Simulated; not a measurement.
## Single-point calculation, with input and output: TiB

TiB (F-43m, 2 atoms in the cell), computed with DFT PBE, scalar-relativistic, plane waves, PAW, no spin polarisation.

The structure derives from an entry of the Crystallography Open Database. Figures and captions count atoms from 1; the log counts them from 0 in places.

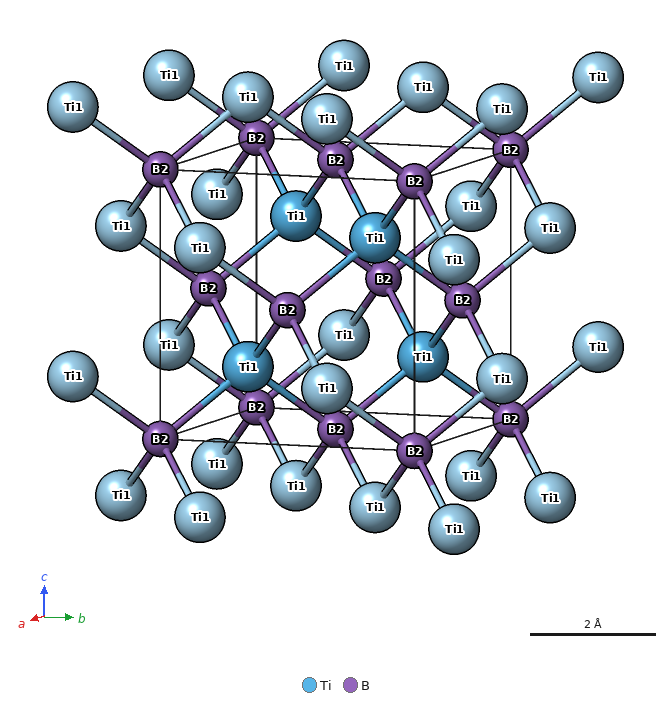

Fig. 1: The structure (ball-and-stick view of the cell 4 times as large as that of the calculation, set on its symmetry axes, seen slightly off an axis; neighbours outside the cell are drawn fainter; atoms are numbered from 1 in the order of the input). Near neighbours in the crystal (not all of them lie inside the picture): Ti has 4 B at 1.89 Å; B has 4 Ti at 1.89 Å.

### Input
```yaml
crystal:
  lattice:
    - [0.0, 2.1818860216, 2.1818860216]
    - [2.1818860216, 0.0, 2.1818860216]
    - [2.1818860216, 2.1818860216, 0.0]
  atoms:
    - { symbol: Ti, position: [0.25, 0.25, 0.25] }
    - { symbol: B, position: [0.0, 0.0, 0.0] }
basis:
  ecutwfc: 500
  fft_grid_basis: typed
kpoints:
  mp_grid: { grid: [14, 14, 14] }
hamiltonian:
  xc: pbe
  pseudopotentials: { kind: paw }
scf:
  occupations: { method: gaussian, width: 0.05 }
output:
  forces: true
  stress: true
  eigenvalues: true
  bader: true
  write_density: true
  volumetric_format: npy
  elf: true
```

Run as:
```bash
dft run input.yaml --threads 1 --pin off --max-ram 2560MiB --backend cpu --events-out ev --progress --plain --runs-dir out
```

### The program's output
```
Engine: dft, aarch64-unknown-linux-gnu
Pseudopotentials: kind: paw
Pseudopotential: Ti, paw, valence charge 12, recommended cutoff 420 eV (normal), Ti.paw
Pseudopotential: B, paw, valence charge 3, recommended cutoff 420 eV (normal), B.paw
Functional definition: PBE
  parameter kappa = 0.804
  parameter beta = 0.06672455060314922
  exchange = pbe_x(kappa = kappa, mu = beta*pi^2/3)
  correlation = pbe_c(beta = beta)
Crystal: 2 atoms, lattice volume = 20.774 Å³
Basis set: ecut = 500 eV, 531 PW (Γ), exchange–correlation on 48×48×48 points (8 copies of the dense FFT grid, shifted against one another)
Bands: 12, of which v1, the nominal top of the filled ones, is band 8 counted from 1 (7 counted from 0)
Symmetry: 24 space group operations
Space group: F-43m (ITA 216), of the structure as read, at distance tolerance 2.7e-5 Å
k-points: 104 of 2744 (time reversal used)
Non-local potential: Ti, projectors of the file, l = 0: 3, l = 1: 2, l = 2: 3, l = 3: 1
Non-local potential: B, projectors of the file, l = 0: 2, l = 1: 2, l = 2: 1
PAW form: soft (Blöchl's): semilocal exchange-correlation on the pseudo side does not see the compensation charge
PAW one-centre angular grid: Ti, 590 points (default); XC on 64 Gauss nodes
PAW one-centre angular grid: B, 110 points (default); XC on 64 Gauss nodes
Initial density: superposition of atomic densities (neutral atoms: chi_scale 0, normalization atom), corrected by the library's trained network
Initial wavefunctions: pseudopotential atomic-orbital guess
Functional: x = pbe(κ = 0.804, μ = 0.2195149727645171), c = pbe(β = 0.06672455060314922)
SCF iter   1: F=—  HF=-2652.427673 eV  |F-HF|=—  |Δ(HF+E_count)|=         —  Δρ=8.68e-3  dr2=1.75e-2  ethr=1.77e-3  ⟨swp⟩=4.6  Hψ=6161  notcnv=0
preconditioner: auto → none  [metal: Δε(μ)=0.035 eV  Ē_g=7.332 eV  σ=0.050 eV  W_gap=0.38  n_scr=8 (ndim 8)  ℏωp=21.6 eV  f_vac=0.000  D(μ)=1.13/eV (n_scr^D=14)  sad-step TF]
SCF iter   2: F=—  HF=-2652.425822 eV  |F-HF|=—  |Δ(HF+E_count)|=   1.85e-3  Δρ=5.69e-3  dr2=7.78e-3  ethr=1.16e-4  ⟨swp⟩=1.1  Hψ=2092  notcnv=0
SCF iter   3: F=—  HF=-2652.424246 eV  |F-HF|=—  |Δ(HF+E_count)|=   1.58e-3  Δρ=5.27e-4  dr2=3.67e-5  ethr=5.18e-5  ⟨swp⟩=2.0  Hψ=1905  notcnv=0
SCF iter   4: F=—  HF=-2652.424254 eV  |F-HF|=—  |Δ(HF+E_count)|=   8.12e-6  Δρ=1.24e-4  dr2=1.68e-6  ethr=2.45e-7  ⟨swp⟩=2.1  Hψ=1843  notcnv=0
iter 5 did not close the SCF: its close was put off for the readings that it lacked (scf_convergence_deferred on its scf_iter line)
SCF iter   5: F=-2652.424254 eV  HF=-2652.424254 eV  |F-HF|=2.69e-8  |Δ(HF+E_count)|=   4.78e-7  Δρ=1.98e-5  dr2=4.73e-8  ethr=1.12e-8  ⟨swp⟩=2.4  Hψ=1669  notcnv=0
SCF iter   6: F=-2652.424254 eV  HF=-2652.424254 eV  |F-HF|=1.48e-10  |Δ(HF+E_count)|=   9.14e-9  Δρ=1.52e-6  dr2=4.62e-10  ethr=3.15e-10  ⟨swp⟩=3.1  Hψ=4708  notcnv=0
SCF 1 converged in 6 iterations: F = -2652.424254 eV  dr2 = 4.62e-10
  greatest PAW one-centre occupation: 0.999 electrons in one spin orbital (limit 2), on the Ti atom at site 0 (counted from 0), in its partial waves of l = 0
SCF converged after 6 iterations
Free energy (F): -2652.424254 eV
Harris-Foulkes:  -2652.424254 eV  (|F-HF|=1.48e-10)
Internal energy: -2652.422770 eV  (E = F + TS)
E sigma→0 (E₀):  -2652.423512 eV
Entropy (-TS):   -0.001484 eV (-0.742 meV/atom)
Fermi energy:    13.463555 eV
--- Per-component energies (eV) ---
  E_band       = -116.965691
  E_kinetic    = 336.131995
  E_local      = -861.750865  (includes V_loc(G=0)·N_el)
  E_nonlocal   = 25.086117
  E_hartree    = 363.445602
  E_xc         = -133.499032
  E_vxc        = -165.249987  (∫ρ·V_xc dr)
  E_paw        = -1129.188032  (= ΣΔE_a)
  E_vpaw       = -178.074019  (= ΣTr[D̂ρ^β])
  E_aug_tail   = 0.000078  (compensation charges beyond the density's cutoff)
  E_ewald      = -1252.648634
  E_smearing   = -0.001484  (= −TS)
  E_closure    = 0.000000  (closes the sum)
  Σ components = -2652.424254   (vs F -2652.424254, Δ=0.00e0)
--- Forces (eV/Å), atoms counted from 1 ---
  atom   1  Ti    -0.00000000     0.00000000     0.00000000
  atom   2  B      0.00000000    -0.00000000    -0.00000000
  max |Σ_I F_I| component: 7.22e-16 eV/Å
--- Stress (GPa, compression-positive) ---
       76.571514      -0.000000      -0.000000
        0.000000      76.571514       0.000000
       -0.000000       0.000000      76.571514
  P = ⅓ Tr σ = 76.5715 GPa (765.715 kbar)
--- Band table (eV; the first three rows and the last of 104) ---
  k-point 0: bands = ["-41.6301", "-17.8271", "-17.8271", "-17.8271", "4.6883", "11.7607", "11.7607", "11.7607", "16.4575", "16.4575", "24.6191", "25.1336"]
  k-point 1: bands = ["-41.6265", "-17.8546", "-17.8312", "-17.8312", "4.8146", "11.6941", "11.8164", "11.8164", "16.4072", "16.4072", "24.6573", "24.9919"]
  k-point 2: bands = ["-41.6163", "-17.9309", "-17.8423", "-17.8423", "5.1800", "11.5169", "11.9644", "11.9644", "16.3027", "16.3027", "23.9010", "25.0552"]
  k-point 103: bands = ["-41.5322", "-18.2151", "-18.1419", "-18.0421", "9.0543", "10.3001", "13.3333", "13.6913", "15.2286", "16.8697", "18.6317", "19.8932"]
--- Bader charges: 2 sites ---
  site symbol  charge [e]  shift [e]
     0     Ti      1.0377     0.0029
     1      B     -1.0377     0.0029
  estimated error of the sums over rays = 8.7e-4 e
```

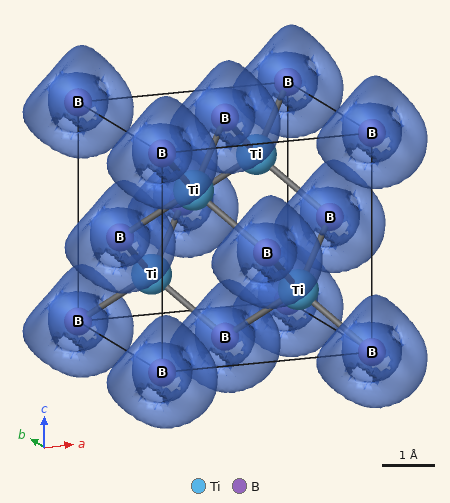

Fig. 2: Isosurface of the ELF at 0.65 (blue), seen slightly off an axis. Core shells and regions of very low density are left out. Sticks mark near contacts. The outline is the cell set on symmetry axes. Values along the shortest contacts: Ti–B (1.89 Å): the ELF is about 0.35 at the midpoint. In a PAW calculation such maps are meaningful between the atoms, not at the nuclei.

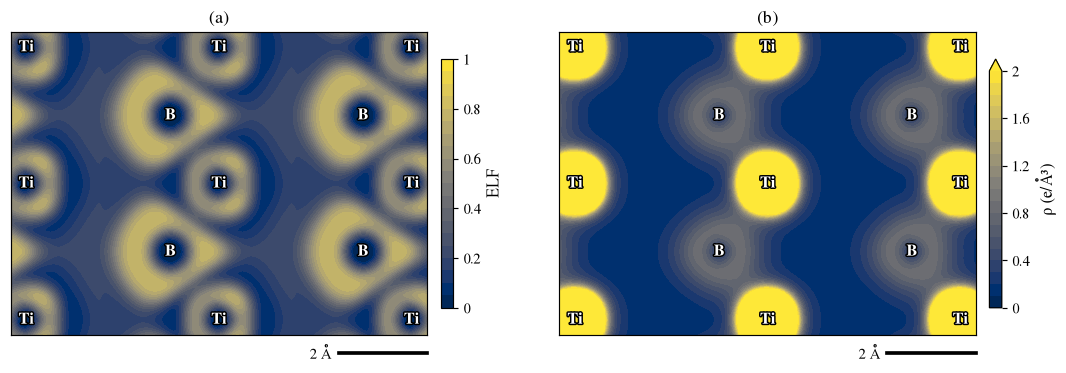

Fig. 3: (a) ELF; (b) valence pseudo-density on the (011) plane of the conventional cell. Ti–B (1.89 Å): ρ is about 0.84 e/Å³ halfway; the ELF is about 0.35 at the midpoint. Away from the nuclei the density in this plane falls to 0.11 e/Å³ at its lowest. The strong features right at Ti lie inside the PAW spheres (semicore, d or f shells) and say nothing about bonding.

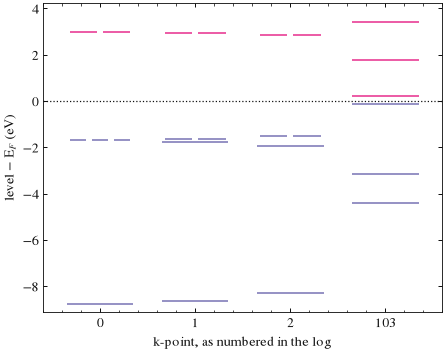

Fig. 4: Kohn–Sham levels near the Fermi level (dotted) at the few k-points that the log prints; levels within 0.02 eV of each other stand side by side. The system is metallic on the full mesh.

### Key numbers

| quantity | value |
| --- | --- |
| outcome | converged |
| space group (tolerance 0.01 Å) | F-43m (216) |
| electrons treated | 15 |
| free energy | −2652.4243 eV |
| Fermi energy | 13.464 eV |
| gap on the k-point mesh | none (metallic) |
| pressure | 76.57 GPa |
| largest force (length of the vector) | under 0.001 eV/Å |
| hardware | 1 thread of Arm Neoverse N1, 98 GiB of memory available, shared host |
| wall time | 31 s |
| peak memory | 0.33 GiB |

### Remarks

The cell is under a pressure of 77 GPa at this level, so it is not at its equilibrium volume.
